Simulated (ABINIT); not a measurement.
# Converging GW for MgO (P6_3mc) in ABINIT

What does each rung of G0W0 on MgO (P6_3mc) cost, and what does it buy?

Main program and level: ABINIT 10.8.3; LDA and many-body steps on it, plane waves.

### 1. Starting point

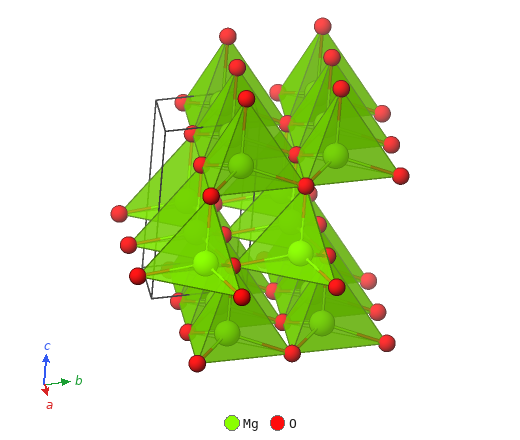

The cell as given, slightly off an axis (magnesium green, oxygen red). 3×2×1 cells are drawn. Some periodic images of atoms are drawn too.

The cell and positions are those that the Materials Project relaxed with its own functionals (PBE, PBE+U or r2SCAN), kept fixed. This is not the form that MgO usually takes at ambient conditions.

### 2. Empty states on the mesh, 3×3×4 mesh, 881 bands

This step: ABINIT 10.8.3; DFT, LDA, plane waves, norm-conserving pseudopotentials.

The sums over transitions need many empty states on a uniform mesh; this step solves for them.

The input, run.abi:

```
acell 3*1.0 Angstrom
rprim 
  3.307786986490 0.000000000027 0.000000000000
  -1.653893493269 2.864627560595 0.000000000000
  0.000000000000 0.000000000000 4.982881670000
ntypat 2
znucl 12 8
natom 4
typat 1 1 2 2
xred 
  0.333333333333 0.666666666667 0.002159740000
  0.666666666667 0.333333333333 0.502159740000
  0.333333333333 0.666666666667 0.402440260000
  0.666666666667 0.333333333333 0.902440260000
pp_dirpath "pseudos"
pseudos "Mg.upf, O.upf"
ecut 38
ngkpt 3 3 4
nshiftk 1
shiftk 0 0 0
kptopt 1
chksymbreak 0
irdden 1
istwfk *1
nband 881
prtvol 0
optdriver 6
gwr_task "HDIAGO"
paral_kgb 0
occopt 1
indata_prefix "in"
outdata_prefix "out"
tmpdata_prefix "tmp"
```

The run is started by

```bash
$ OMP_NUM_THREADS=1 mpirun -n 4 abinit run.abi > log
```

What it wrote:

```text
.Version 10.8.3 of ABINIT. v10.8.2 released Aug 2026.

 Symmetries : space group P6_3 m c (#186); Bravais hP (primitive hexag.)
[... echo of the input left out ...]
== DATASET  1 ==================================================================
-   mpi_nproc: 4, omp_nthreads: 1 (-1 if OMP is not activated)

--- !DatasetInfo
iteration_state: {dtset: 1, }
dimensions: {natom: 4, nkpt: 9, mband: 881, nsppol: 1, nspinor: 1, nspden: 1, mpw: 3588, }
cutoff_energies: {ecut:  38.0, pawecutdg:  -1.0, }
[...]
Direct band gap semiconductor
 Fundamental gap:     3.379 (eV)
   VBM:     1.988 (eV) at k: [ 0.0000E+00,  0.0000E+00,  0.0000E+00]
   CBM:     5.367 (eV) at k: [ 0.0000E+00,  0.0000E+00,  0.0000E+00]
 Direct gap:         3.379 (eV) at k: [ 0.0000E+00,  0.0000E+00,  0.0000E+00]

== END DATASET(S) ==============================================================
================================================================================

 -outvars: echo values of variables after computation  --------
           etotal      0.0000000000E+00
            nband         881
             nkpt           9
          spgroup         186
 [... the other variables as echoed above ...]

 Calculation completed.
```

The job ended after 1.9 min (4 MPI ranks of Arm Neoverse V1, shared host; peak memory 3.1 GiB; 7.7 min of CPU time).

This step gave:

```yaml
gap: 3.379 eV
k_of_the_valence_top: 0, 0, 0
k_of_the_conduction_bottom: 0, 0, 0
least_direct_gap: 3.379 eV
k_points_computed: 9
lowest_point_of_the_top_converged_band_above_the_valence_top: 385.2479 eV
```

On this mesh the gap is 3.379 eV.

The density comes from a self-consistent run that is not shown.

### 3. Screening, 3×3×4 mesh, 123 bands, screening to 125.2 eV

The RPA dielectric matrix is built and inverted for each q.

This step: RPA screening on LDA, plane waves, norm-conserving pseudopotentials.

run.abi, as its differences from that of step 2:

```diff
@@ -22,10 +22,11 @@
 chksymbreak 0
-irdden 1
 istwfk *1
-nband 881
-prtvol 0
-optdriver 6
-gwr_task "HDIAGO"
-paral_kgb 0
 occopt 1
+irdwfk 1
+optdriver 3
+nband 123
+ecuteps 4.6
+inclvkb 2
+awtr 1
+symchi 1
 indata_prefix "in"
```

What it wrote:

```text
.Version 10.8.3 of ABINIT. v10.8.2 released Aug 2026.

 Symmetries : space group P6_3 m c (#186); Bravais hP (primitive hexag.)
[... echo of the input left out ...]
== DATASET  1 ==================================================================
-   mpi_nproc: 4, omp_nthreads: 1 (-1 if OMP is not activated)

--- !DatasetInfo
iteration_state: {dtset: 1, }
dimensions: {natom: 4, nkpt: 9, mband: 123, nsppol: 1, nspinor: 1, nspden: 1, mpw: 3588, }
cutoff_energies: {ecut:  38.0, pawecutdg:  -1.0, }
electrons: {nelect:   3.20000000E+01, charge:   0.00000000E+00, occopt:   1.00000000E+00, tsmear:   1.00000000E-02, }

 SCREENING: Calculation of the susceptibility and dielectric matrices

 Based on a program developped by R.W. Godby, V. Olevano, G. Onida, and L. Reining.
 Incorporated in ABINIT by V. Olevano, G.-M. Rignanese, and M. Torrent.
.Using double precision arithmetic ; gwpc =  8

[... cell and pseudopotentials left out ...]
--------------------------------------------------------------------------------

 ==== K-mesh for the wavefunctions ====
 Number of points in the irreducible wedge :     9
[... list of points left out ...]
 Together with 12 symmetry operations and time-reversal symmetry
 yields    36 points in the full Brillouin Zone.

 ==== Q-mesh for the screening function ====
 Number of points in the irreducible wedge :     9
[... list of points left out ...]
 Together with 12 symmetry operations and time-reversal symmetry
 yields    36 points in the full Brillouin Zone.

 setmesh: FFT mesh size selected  =    24x   24x   36
          total number of points  =        20736

 vcoul_init : cutoff-mode = AUXILIARY_FUNCTION
 q-points for optical limit:   1
     1)      0.000010    0.000020    0.000030

- screening: taking advantage of time-reversal symmetry
- Maximum band index for partially occupied states nbvw = 16
- Remaining bands to be divided among processors   nbcw = 107
- Number of bands treated by each node ~26

 Number of electrons calculated from density =   32.0000; Expected =   32.0000
 average of density, n =  0.100431
 r_s =    1.3346
 omega_plasma =   30.5696 [eV]

 calculating chi0 at frequencies [eV] :
  1    0.000000E+00    0.000000E+00
  2    0.000000E+00    3.056956E+01

--------------------------------------------------------------------------------
  q-point number  1        q = ( 0.000000, 0.000000, 0.000000) [r.l.u.]
--------------------------------------------------------------------------------
[... chi0 elements left out ...]
 For q-point:  0.000010 0.000020 0.000030
  dielectric constant =   3.1017
  dielectric constant without local fields =   3.3294

  Average fulfillment of the sum rule on Im[epsilon] for q-point    1 :     60.77  [%]
[... wings left out ...]
  q-point number  2        q = ( 0.333333, 0.000000, 0.000000) [r.l.u.]
--------------------------------------------------------------------------------
[... chi0 elements left out ...]
  Average fulfillment of the sum rule on Im[epsilon] for q-point    2 :     65.59  [%]

 [... 7 further q-points ...]
```

It took 32 s on 4 MPI ranks; peak memory 0.84 GiB.

Numbers from this step:

- ε∞ with local fields, on this mesh, along the program's q direction: 3.102
- the same without local fields: 3.329
- plasma frequency: 30.57 eV
- plane waves in the screening matrix: 135

Local fields lower ε∞ by 7 %. On a Γ-centred mesh this coarse the value itself is usually too large, while a short band sum pulls it down.

### 4. 123 bands, 125.2 eV

The self-energy is evaluated for the states that the input lists, and the levels follow from it, in one-shot runs by the linearised quasiparticle equation.

This step: G0W0 on LDA, plane waves, norm-conserving pseudopotentials.

run.abi, as its differences from that of step 3:

```diff
@@ -25,8 +25,17 @@
 irdwfk 1
-optdriver 3
+optdriver 4
 nband 123
+gwcalctyp 0
+ecutsigx 38
+symsigma 1
+nkptgw 2
+kptgw 
+  0.0000000000 0.0000000000 0.0000000000
+  0.0000000000 0.0000000000 0.5000000000
+bdgw 
+  14 18
+  13 18
 ecuteps 4.6
-inclvkb 2
-awtr 1
-symchi 1
+irdscr 1
+ppmodel 1
 indata_prefix "in"
```

What it wrote:

```text
.Version 10.8.3 of ABINIT. v10.8.2 released Aug 2026.

 Symmetries : space group P6_3 m c (#186); Bravais hP (primitive hexag.)
[... echo of the input left out ...]
== DATASET  1 ==================================================================
-   mpi_nproc: 4, omp_nthreads: 1 (-1 if OMP is not activated)

--- !DatasetInfo
iteration_state: {dtset: 1, }
dimensions: {natom: 4, nkpt: 9, mband: 123, nsppol: 1, nspinor: 1, nspden: 1, mpw: 3588, }
cutoff_energies: {ecut:  38.0, pawecutdg:  -1.0, }
electrons: {nelect:   3.20000000E+01, charge:   0.00000000E+00, occopt:   1.00000000E+00, tsmear:   1.00000000E-02, }

 SIGMA: Calculation of the GW corrections

 Based on a program developped by R.W. Godby, V. Olevano, G. Onida, and L. Reining.
 Incorporated in ABINIT by V. Olevano, G.-M. Rignanese, and M. Torrent.
.Using double precision arithmetic ; gwpc =  8

[... cell and pseudopotentials left out ...]
--------------------------------------------------------------------------------

 ==== K-mesh for the wavefunctions ====
 Number of points in the irreducible wedge :     9
[... list of points left out ...]
 Together with 12 symmetry operations and time-reversal symmetry
 yields    36 points in the full Brillouin Zone.

 ==== Q-mesh for screening function ====
 Number of points in the irreducible wedge :     9
[... list of points left out ...]
 Together with 12 symmetry operations and time-reversal symmetry
 yields    36 points in the full Brillouin Zone.

 vcoul_init : cutoff-mode = AUXILIARY_FUNCTION
 q-points for optical limit:   1
     1)      0.000010    0.000020    0.000030
 setmesh: FFT mesh size selected  =    32x   32x   54
          total number of points  =        55296

 Number of electrons calculated from density =   32.0000; Expected =   32.0000
 average of density, n =  0.100431
 r_s =    1.3346
 omega_plasma =   30.5696 [eV]

 === KS Band Gaps ===
  >>>> For spin  1
   Minimum direct gap =   3.3793 [eV], located at k-point      :   0.0000  0.0000  0.0000
   Fundamental gap    =   3.3793 [eV], Top of valence bands at :   0.0000  0.0000  0.0000
                                       Bottom of conduction at :   0.0000  0.0000  0.0000
 SIGMA fundamental parameters:
 PLASMON POLE MODEL  1
 number of plane-waves for SigmaX                 3549
 number of plane-waves for SigmaC and W            135
 number of plane-waves for wavefunctions          3549
 number of bands                                   123
 number of independent spin polarizations            1
 number of spinorial components                      1
 number of k-points in IBZ                           9
 number of q-points in IBZ                           9
 number of symmetry operations                      12
 number of k-points in BZ                           36
 number of q-points in BZ                           36
 number of frequencies for dSigma/dE                 9
 frequency step for dSigma/dE [eV]                0.25
 number of omega for Sigma on real axis              0
 max omega for Sigma on real axis  [eV]           0.00
 zcut for avoiding poles [eV]                     0.10

 EPSILON^-1 parameters (SCR file):
 dimension of the eps^-1 matrix on file            135
 dimension of the eps^-1 matrix used               135
 number of plane-waves for wavefunctions          3549
 number of bands                                   123
 number of q-points in IBZ                           9
 number of frequencies                               2
 number of real frequencies                          1
 number of imag frequencies                          1

 matrix elements of self-energy operator (all in [eV])

 Perturbative Calculation

--- !SelfEnergy_ee
iteration_state: {dtset: 1, }
kpoint     : [   0.000,    0.000,    0.000, ]
spin       : 1
KS_gap     :    3.379
QP_gap     :    5.475
Delta_QP_KS:    2.096
data: !SigmaeeData |
     Band     E0 <VxcDFT>   SigX SigC(E0)      Z dSigC/dE  Sig(E)    E-E0       E
       14   1.542 -19.106 -24.535   4.101   0.794  -0.260 -20.160  -1.055   0.487
       15   1.542 -19.106 -24.535   4.101   0.794  -0.260 -20.160  -1.055   0.487
       16   1.988 -19.452 -24.498   3.891   0.798  -0.254 -20.373  -0.921   1.067
       17   5.367 -11.255  -6.887  -2.999   0.858  -0.166 -10.080   1.175   6.543
       18  10.323 -11.129  -5.519  -3.736   0.857  -0.167  -9.523   1.606  11.929

--- !SelfEnergy_ee
iteration_state: {dtset: 1, }
kpoint     : [   0.000,    0.000,    0.500, ]
spin       : 1
KS_gap     :    6.495
QP_gap     :    9.047
Delta_QP_KS:    2.552
data: !SigmaeeData |
     Band     E0 <VxcDFT>   SigX SigC(E0)      Z dSigC/dE  Sig(E)    E-E0       E
       13   1.365 -18.976 -24.465   4.125   0.793  -0.261 -20.057  -1.082   0.284
       14   1.365 -18.976 -24.465   4.125   0.793  -0.261 -20.057  -1.082   0.284
       15   1.365 -18.976 -24.465   4.125   0.793  -0.261 -20.057  -1.082   0.284
       16   1.365 -18.976 -24.465   4.125   0.793  -0.261 -20.057  -1.082   0.284
       17   7.860 -13.022  -8.208  -3.070   0.844  -0.185 -11.551   1.471   9.331
       18   7.860 -13.022  -8.208  -3.070   0.844  -0.185 -11.551   1.471   9.331

== END DATASET(S) ==============================================================
================================================================================

 -outvars: echo values of variables after computation  --------
           etotal      0.0000000000E+00
            nband         123
             nkpt           9
          spgroup         186
 [... the other variables as echoed above ...]

 Calculation completed.
```

The job ended after 6 s (4 MPI ranks; peak memory 0.52 GiB; 24 s of CPU time).

Numbers from this step:

| Item | Value |
| --- | --- |
| G0W0 gap on the points computed | 5.476 eV |
| starting gap on the mesh | 3.379 eV |
| k of the valence top | 0, 0, 0 |
| k of the conduction bottom | 0, 0, 0 |
| Z at the valence top | 0.798 |
| Z at the conduction bottom | 0.858 |
| least direct G0W0 gap on the computed points | 5.476 eV |

The gap on the mesh goes from 3.38 eV to 5.48 eV, a correction of +2.10 eV.

### 5. Screening, 3×3×4 mesh, 186 bands, screening to 170.3 eV

This step: RPA screening on LDA, plane waves, norm-conserving pseudopotentials.

run.abi, as its differences from that of step 4:

```diff
@@ -25,17 +25,8 @@
 irdwfk 1
-optdriver 4
-nband 123
-gwcalctyp 0
-ecutsigx 38
-symsigma 1
-nkptgw 2
-kptgw 
-  0.0000000000 0.0000000000 0.0000000000
-  0.0000000000 0.0000000000 0.5000000000
-bdgw 
-  14 18
-  13 18
-ecuteps 4.6
-irdscr 1
-ppmodel 1
+optdriver 3
+nband 186
+ecuteps 6.26
+inclvkb 2
+awtr 1
+symchi 1
 indata_prefix "in"
```

What it wrote:

```text
.Version 10.8.3 of ABINIT. v10.8.2 released Aug 2026.

 Symmetries : space group P6_3 m c (#186); Bravais hP (primitive hexag.)
[... echo of the input left out ...]
== DATASET  1 ==================================================================
-   mpi_nproc: 4, omp_nthreads: 1 (-1 if OMP is not activated)

--- !DatasetInfo
iteration_state: {dtset: 1, }
dimensions: {natom: 4, nkpt: 9, mband: 186, nsppol: 1, nspinor: 1, nspden: 1, mpw: 3588, }
cutoff_energies: {ecut:  38.0, pawecutdg:  -1.0, }
electrons: {nelect:   3.20000000E+01, charge:   0.00000000E+00, occopt:   1.00000000E+00, tsmear:   1.00000000E-02, }

 SCREENING: Calculation of the susceptibility and dielectric matrices

 Based on a program developped by R.W. Godby, V. Olevano, G. Onida, and L. Reining.
 Incorporated in ABINIT by V. Olevano, G.-M. Rignanese, and M. Torrent.
.Using double precision arithmetic ; gwpc =  8

[... cell and pseudopotentials left out ...]
--------------------------------------------------------------------------------

 ==== K-mesh for the wavefunctions ====
 Number of points in the irreducible wedge :     9
[... list of points left out ...]
 Together with 12 symmetry operations and time-reversal symmetry
 yields    36 points in the full Brillouin Zone.

 ==== Q-mesh for the screening function ====
 Number of points in the irreducible wedge :     9
[... list of points left out ...]
 Together with 12 symmetry operations and time-reversal symmetry
 yields    36 points in the full Brillouin Zone.

 setmesh: FFT mesh size selected  =    24x   24x   40
          total number of points  =        23040

 vcoul_init : cutoff-mode = AUXILIARY_FUNCTION
 q-points for optical limit:   1
     1)      0.000010    0.000020    0.000030

- screening: taking advantage of time-reversal symmetry
- Maximum band index for partially occupied states nbvw = 16
- Remaining bands to be divided among processors   nbcw = 170
- Number of bands treated by each node ~42

 Number of electrons calculated from density =   32.0000; Expected =   32.0000
 average of density, n =  0.100431
 r_s =    1.3346
 omega_plasma =   30.5696 [eV]

 calculating chi0 at frequencies [eV] :
  1    0.000000E+00    0.000000E+00
  2    0.000000E+00    3.056956E+01

--------------------------------------------------------------------------------
  q-point number  1        q = ( 0.000000, 0.000000, 0.000000) [r.l.u.]
--------------------------------------------------------------------------------
[... chi0 elements left out ...]
 For q-point:  0.000010 0.000020 0.000030
  dielectric constant =   3.0864
  dielectric constant without local fields =   3.3341

  Average fulfillment of the sum rule on Im[epsilon] for q-point    1 :     71.37  [%]
[... wings left out ...]
  q-point number  2        q = ( 0.333333, 0.000000, 0.000000) [r.l.u.]
--------------------------------------------------------------------------------
[... chi0 elements left out ...]
  Average fulfillment of the sum rule on Im[epsilon] for q-point    2 :     75.50  [%]

 [... 7 further q-points ...]
```

The job ended after 63 s (4 MPI ranks; peak memory 1.1 GiB).

Numbers from this step:

| Quantity | Value |
| --- | --- |
| ε∞ with local fields, on this mesh, along the program's q direction | 3.086 |
| the same without local fields | 3.334 |
| plasma frequency | 30.57 eV |
| plane waves in the screening matrix | 251 |

[end of part 1 of 2]

[Paths, hosts, dates, memory and timing lines, banners, echoed tables and standing remarks are left out of the program output.]

[Logs are printed without paths, hosts, clocks, repeated set-up lines and the standing remarks that a program may print on its own settings, such as how far it seeks lower states.]

[Runs of the session that timed out or met a known fault of the program may be left out.]

[Hosts, paths, dates, database ids (printed as entryN), source tags and the programs' standing remarks are cut or masked in the printed files.]

[G0W0 gaps are taken among the corrected bands and points alone; a level outside them can change the order at an edge.]

[Where the unnamed code stands beside ABINIT at settings called matched, ABINIT's density can come from a denser mesh and the files from another edition; pairs whose starting gaps differed by over 0.03 eV were left out, so agreement reads better than it is.]
